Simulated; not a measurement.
## Geometry relaxation, with input and output: YbMn$_{2}$As$_{2}$ (part 1 of 2)

System: YbMn$_{2}$As$_{2}$ (P-3m1, 5 atoms in the cell).
Method: DFT, PBE, plane waves, PAW, spin-polarised.

The structure derives from an entry of the Crystallography Open Database. Figures and captions count atoms from 1; the log counts them from 0 in places.

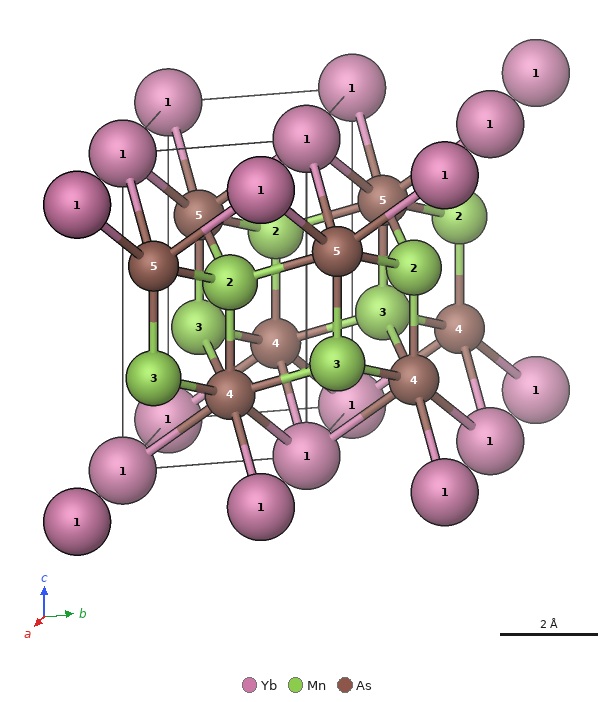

*The starting structure (ball-and-stick view of the cell of the calculation, repeated 2 × 2 × 1, seen slightly off an axis; atoms are numbered from 1 in the order of the input). An atom can appear more than once, as a periodic image.*

Key numbers

```csv
quantity,value
outcome,converged
space group (tolerance 0.01 Å),P-3m1 (164)
electrons treated,84
free energy,−31307.5265 eV
Fermi energy,13.766 eV
gap on the k-point mesh,none (metallic)
net moment of the cell,4.71 μB
integrated absolute moment,5.56 μB
pressure,−0.02 GPa
final volume,92.08 Å³
largest force (length of the vector) at the end,0.004 eV/Å
final cell,"a = 3.952 Å, b = 3.952 Å, c = 6.809 Å, α = 90.00°, β = 90.00°, γ = 120.00°"
hardware,"8 threads of Arm Neoverse V2, 24 GiB of memory available, shared host"
wall time,22 s (CPU time 2.8 min)
peak memory,0.85 GiB
```

Notes

Settings chosen away from the usual ones: scf.eigensolver.kind set to davidson; basis.precision set to f64; relax.f_tol set to 0.02 (from 0.005); relax.max_displacement set to 0.1. The electronic state found may not be the lowest one. Warnings of the run: another magnetic order may lie lower.

Input
```yaml
crystal:
  lattice:
    - [3.951800992, 0.0, 0.0]
    - [-1.975900496, 3.4223600497, 0.0]
    - [0.0, 0.0, 6.8086992676]
  atoms:
    - { symbol: Yb, position: [0.0, 0.0, 0.0], spin: -0.15 }
    - { symbol: Mn, position: [0.3333333333, 0.6666666667, 0.6166177666], spin: 2.59 }
    - { symbol: Mn, position: [0.6666666667, 0.3333333333, 0.3833822334], spin: 2.59 }
    - { symbol: As, position: [0.3333333333, 0.6666666667, 0.2631189001] }
    - { symbol: As, position: [0.6666666667, 0.3333333333, 0.7368810999] }
basis:
  ecutwfc: 420
  precision: f64
kpoints:
  mp_grid: { grid: [9, 9, 6] }
hamiltonian:
  xc: pbe
scf:
  occupations: { method: gaussian, width: 0.05 }
  eigensolver: { kind: davidson }
output:
  forces: true
  eigenvalues: true
  stress: true
magnetization:
  spin_polarized: true
relax:
  adjacent_minimum: "off"
  f_tol: 0.02
  max_steps: 80
  cell: { stress_tol: 0.05 }
  max_displacement: 0.1
```

Launch command:
```bash
dft run input.yaml --threads 8 --pin off --max-ram 14336MiB --backend cpu --events-out ev --progress --plain --runs-dir out
```

Log
```
Warning: where an SCF of this run starts from atoms to list the orders of its open shells, Yb (site 0, from 0) starts with -0.44 μB on its 4f shell, in the place of the -0.15 μB that the deck gives it: an open f shell starts with all that it can hold by Hund's first rule. To start from spheres of the given moment, type scf.initial_density.shell_occupations: []
Engine: dft, aarch64-unknown-linux-gnu
Pseudopotentials: kind: paw
Pseudopotential: Yb, paw, valence charge 24, recommended cutoff 420 eV (normal), Yb.paw
Pseudopotential: Mn, paw, valence charge 15, recommended cutoff 420 eV (normal), Mn.paw
Pseudopotential: As, paw, valence charge 15, recommended cutoff 420 eV (normal), As.paw
Functional definition: PBE
  parameter kappa = 0.804
  parameter beta = 0.06672455060314922
  exchange = pbe_x(kappa = kappa, mu = beta*pi^2/3)
  correlation = pbe_c(beta = beta)
Crystal: 5 atoms, lattice volume = 92.084 Å³
Basis set: ecut = 420 eV, 1823 PW (Γ), exchange–correlation on 54×54×96 points (8 copies of the dense FFT grid, shifted against one another)
Bands: 54, of which v1, the nominal top of the filled ones, is band 42 counted from 1 (41 counted from 0)
Symmetry: 12 space group operations
Space group: P-3m1 (ITA 164), of the structure as read, at distance tolerance 4.5e-5 Å
Magnetic group: BNS 164.85 (UNI 1315), of the structure as read, at distance tolerance 4.5e-5 Å
k-points: 62 of 486
Non-local potential: Yb, projectors of the file, l = 0: 3, l = 1: 2, l = 2: 2, l = 3: 3
Non-local potential: Mn, projectors of the file, l = 0: 3, l = 1: 2, l = 2: 3, l = 3: 1
Non-local potential: As, projectors of the file, l = 0: 2, l = 1: 2, l = 2: 3, l = 3: 1
PAW form: soft (Blöchl's): semilocal exchange-correlation on the pseudo side does not see the compensation charge
PAW one-centre angular grid: Yb, 590 points (default); XC on 64 Gauss nodes
PAW one-centre angular grid: Mn, 590 points (default); XC on 64 Gauss nodes
PAW one-centre angular grid: As, 590 points (default); XC on 64 Gauss nodes
Initial density: superposition of atomic densities (chi_scale 0.1, normalization cell)
Starting moments: Σ|m| = 5.33 μB on 3 of 5 sites
Initial wavefunctions: pseudopotential atomic-orbital guess
Functional: x = pbe(κ = 0.804, μ = 0.2195149727645171), c = pbe(β = 0.06672455060314922)
iter 1 solved again at ethr=1.95e-3 eV; its pass at ethr=1.00e-1 eV (dr2=1.64e0 eV) is discarded
SCF iter   1: F=—  HF=-31306.397380 eV  |F-HF|=—  |Δ(HF+E_count)|=         —  Δρ=3.25e-2 (↑1.75e-2 ↓3.25e-2)  dr2=1.60e0  dr2_m=2.35e-1  M=4.645 μB ∫|m|=5.446 μB  β_m=0.30  ethr=1.95e-3  ⟨swp⟩=4.5  Hψ=34536  notcnv=0
Mixer restart at iter 1: flushing history
preconditioner: auto → Kerker (q_TF=auto, 2.687 Å⁻¹)  [metal: Δε(μ)=0.011 eV  Ē_g=8.884 eV  σ=0.050 eV  W_gap=0.12  n_scr=34 (ndim 8)  ℏωp=26.2 eV  f_vac=0.000  D(μ)=4.50/eV (n_scr^D=36)]
spin=Collinear: Kerker preconditioning applied to the charge; magnetization (m = ρ↑ − ρ↓) channel mixes plain (no charge-response kernel on spin).
SCF iter   2: F=—  HF=-31306.269006 eV  |F-HF|=—  |Δ(HF+E_count)|=   1.28e-1  Δρ=2.11e-2 (↑1.38e-2 ↓2.11e-2)  dr2=1.06e0  dr2_m=1.42e-1  M=4.699 μB ∫|m|=5.537 μB  β_m=0.45  ethr=1.90e-3  ⟨swp⟩=2.8  Hψ=13747  notcnv=0
SCF iter   3: F=—  HF=-31306.925588 eV  |F-HF|=—  |Δ(HF+E_count)|=   6.57e-1  Δρ=1.39e-2 (↑1.38e-2 ↓1.39e-2)  dr2=1.24e0  dr2_m=5.01e-2  M=4.689 μB ∫|m|=5.593 μB  β_m=0.73  ethr=1.26e-3  ⟨swp⟩=2.9  Hψ=13603  notcnv=0  defer=1
SCF iter   4: F=—  HF=-31307.712595 eV  |F-HF|=—  |Δ(HF+E_count)|=   7.87e-1  Δρ=1.13e-2 (↑1.13e-2 ↓8.36e-3)  dr2=5.29e-1  dr2_m=5.11e-3  M=4.646 μB ∫|m|=5.581 μB  β_m=0.60  ethr=1.26e-3  ⟨swp⟩=4.5  Hψ=19160  notcnv=0  defer=4
SCF iter   5: F=—  HF=-31307.551135 eV  |F-HF|=—  |Δ(HF+E_count)|=   1.61e-1  Δρ=4.74e-3 (↑3.73e-3 ↓4.74e-3)  dr2=2.71e-1  dr2_m=5.69e-4  M=4.621 μB ∫|m|=5.591 μB  β_m=0.58  ethr=6.30e-4  ⟨swp⟩=4.0  Hψ=16264  notcnv=0
SCF iter   6: F=—  HF=-31307.460474 eV  |F-HF|=—  |Δ(HF+E_count)|=         —  Δρ=6.58e-3 (↑6.58e-3 ↓3.12e-3)  dr2=5.67e-2  dr2_m=3.78e-3  M=4.612 μB ∫|m|=5.526 μB  β_m=0.58  ethr=3.23e-4  ⟨swp⟩=4.9  Hψ=17633  notcnv=0  defer=2
Mixer restart at iter 6: flushing history
SCF iter   7: F=—  HF=-31307.508832 eV  |F-HF|=—  |Δ(HF+E_count)|=   4.84e-2  Δρ=2.34e-3 (↑2.34e-3 ↓1.81e-3)  dr2=6.79e-3  dr2_m=2.10e-3  M=4.670 μB ∫|m|=5.571 μB  β_m=0.64  ethr=6.75e-5  ⟨swp⟩=4.1  Hψ=17645  notcnv=0  defer=2
SCF iter   8: F=—  HF=-31307.518633 eV  |F-HF|=—  |Δ(HF+E_count)|=   9.80e-3  Δρ=2.38e-3 (↑2.38e-3 ↓1.65e-3)  dr2=1.73e-2  dr2_m=8.01e-4  M=4.674 μB ∫|m|=5.556 μB  β_m=0.82  ethr=8.09e-6  ⟨swp⟩=3.5  Hψ=13564  notcnv=0  defer=1
SCF iter   9: F=—  HF=-31307.526540 eV  |F-HF|=—  |Δ(HF+E_count)|=   7.91e-3  Δρ=9.28e-4 (↑9.28e-4 ↓6.71e-4)  dr2=4.01e-3  dr2_m=3.26e-4  M=4.703 μB ∫|m|=5.568 μB  β_m=0.91  ethr=8.09e-6  ⟨swp⟩=4.1  Hψ=19335  notcnv=0
SCF iter  10: F=—  HF=-31307.530355 eV  |F-HF|=—  |Δ(HF+E_count)|=   3.81e-3  Δρ=1.95e-3 (↑1.95e-3 ↓1.17e-3)  dr2=9.01e-3  dr2_m=1.41e-4  M=4.712 μB ∫|m|=5.564 μB  β_m=0.60  ethr=4.77e-6  ⟨swp⟩=4.0  Hψ=15699  notcnv=0  recentre
SCF iter  11: F=—  HF=-31307.526449 eV  |F-HF|=—  |Δ(HF+E_count)|=   3.91e-3  Δρ=4.12e-4 (↑4.12e-4 ↓1.86e-4)  dr2=4.45e-4  dr2_m=3.54e-5  M=4.707 μB ∫|m|=5.564 μB  β_m=0.80  ethr=4.77e-6  ⟨swp⟩=4.4  Hψ=16263  notcnv=0
SCF iter  12: F=—  HF=-31307.526518 eV  |F-HF|=—  |Δ(HF+E_count)|=   6.82e-5  Δρ=3.27e-4 (↑3.27e-4 ↓1.93e-4)  dr2=9.22e-5  dr2_m=2.68e-5  M=4.707 μB ∫|m|=5.557 μB  β_m=0.71  ethr=5.30e-7  ⟨swp⟩=5.0  Hψ=16480  notcnv=0
SCF iter  13: F=—  HF=-31307.526497 eV  |F-HF|=—  |Δ(HF+E_count)|=   2.06e-5  Δρ=1.91e-4 (↑1.91e-4 ↓1.13e-4)  dr2=4.73e-5  dr2_m=4.91e-6  M=4.708 μB ∫|m|=5.558 μB  β_m=0.86  ethr=1.10e-7  ⟨swp⟩=3.0  Hψ=12518  notcnv=0
SCF iter  14: F=—  HF=-31307.526525 eV  |F-HF|=—  |Δ(HF+E_count)|=   2.79e-5  Δρ=6.02e-5 (↑6.02e-5 ↓4.38e-5)  dr2=7.98e-6  dr2_m=1.99e-7  M=4.708 μB ∫|m|=5.559 μB  β_m=0.93  ethr=5.63e-8  ⟨swp⟩=4.0  Hψ=14728  notcnv=0
SCF iter  15: F=—  HF=-31307.526530 eV  |F-HF|=—  |Δ(HF+E_count)|=   5.25e-6  Δρ=1.90e-5 (↑1.90e-5 ↓1.12e-5)  dr2=9.64e-7  dr2_m=5.00e-8  M=4.708 μB ∫|m|=5.560 μB  β_m=0.96  ethr=9.50e-9  ⟨swp⟩=4.8  Hψ=17859  notcnv=0
SCF iter  16: F=—  HF=-31307.526530 eV  |F-HF|=—  |Δ(HF+E_count)|=   2.89e-7  Δρ=2.23e-5 (↑2.23e-5 ↓8.07e-6)  dr2=6.25e-7  dr2_m=6.65e-8  M=4.708 μB ∫|m|=5.559 μB  β_m=0.81  ethr=1.15e-9  ⟨swp⟩=4.0  Hψ=15739  notcnv=0
SCF iter  17: F=—  HF=-31307.526530 eV  |F-HF|=—  |Δ(HF+E_count)|=   1.09e-7  Δρ=8.79e-6 (↑8.79e-6 ↓3.77e-6)  dr2=1.19e-7  dr2_m=1.53e-8  M=4.708 μB ∫|m|=5.559 μB  β_m=0.87  ethr=7.44e-10  ⟨swp⟩=4.0  Hψ=15251  notcnv=0
SCF iter  18: F=—  HF=-31307.526530 eV  |F-HF|=—  |Δ(HF+E_count)|=   1.72e-8  Δρ=3.64e-6 (↑3.64e-6 ↓1.48e-6)  dr2=3.56e-8  dr2_m=1.53e-9  M=4.708 μB ∫|m|=5.559 μB  β_m=0.80  ethr=1.42e-10  ⟨swp⟩=4.0  Hψ=16401  notcnv=0
SCF iter  19: F=—  HF=-31307.526530 eV  |F-HF|=—  |Δ(HF+E_count)|=  1.75e-10  Δρ=1.48e-6 (↑1.48e-6 ↓1.05e-6)  dr2=7.86e-9  dr2_m=1.29e-10  M=4.708 μB ∫|m|=5.559 μB  β_m=0.67  ethr=4.24e-11  ⟨swp⟩=4.0  Hψ=14581  notcnv=0
SCF iter  20: F=-31307.526530 eV  HF=-31307.526530 eV  |F-HF|=3.11e-9  |Δ(HF+E_count)|=   2.06e-9  Δρ=1.15e-6 (↑1.15e-6 ↓6.68e-7)  dr2=3.65e-9  dr2_m=8.77e-11  M=4.708 μB ∫|m|=5.559 μB  ethr=9.36e-12  ⟨swp⟩=4.0  Hψ=14502  notcnv=0
SCF 1 converged in 20 iterations: F = -31307.526530 eV  dr2 = 3.65e-9
  Residual-converged pass: ⟨swp⟩=2.1  Hψ=9729  notcnv=0  max |occ|·‖R‖ = 6.4e-6 eV (tolerance 6.7e-6 eV)  dr2=3.62e-9  dr2_m=8.88e-11  dr2_onsite=1.11e-9  max |Δocc| = 2.5e-10
  greatest PAW one-centre occupation: 1.001 electrons in one spin orbital (limit 2), on the Mn atom at site 2 (counted from 0), in its partial waves of l = 1
relax step   1: F+E_penalty+E_count = -31307.52653019 eV  Δ(F+E_penalty+E_count) = +0.000e0 eV  max|allowed force component| = 3.653e-3 eV/Å  Δτ_max = 0.0000 Å  P = -0.021 GPa  Ω = 92.084 Å³  (20 SCF iters, dr2 threshold 1.00e-7 eV, accepted)
Initial density: handed on by an earlier stage of this run
Starting moments: Σ|m| = 5.33 μB on 3 of 5 sites; this step starts from the density that it was given
Initial wavefunctions: pseudopotential atomic-orbital guess (no wavefunctions were taken with the density)
iter 1 solved again at ethr=6.41e-6 eV; its pass at ethr=1.00e-1 eV (dr2=5.39e-3 eV) is discarded
```
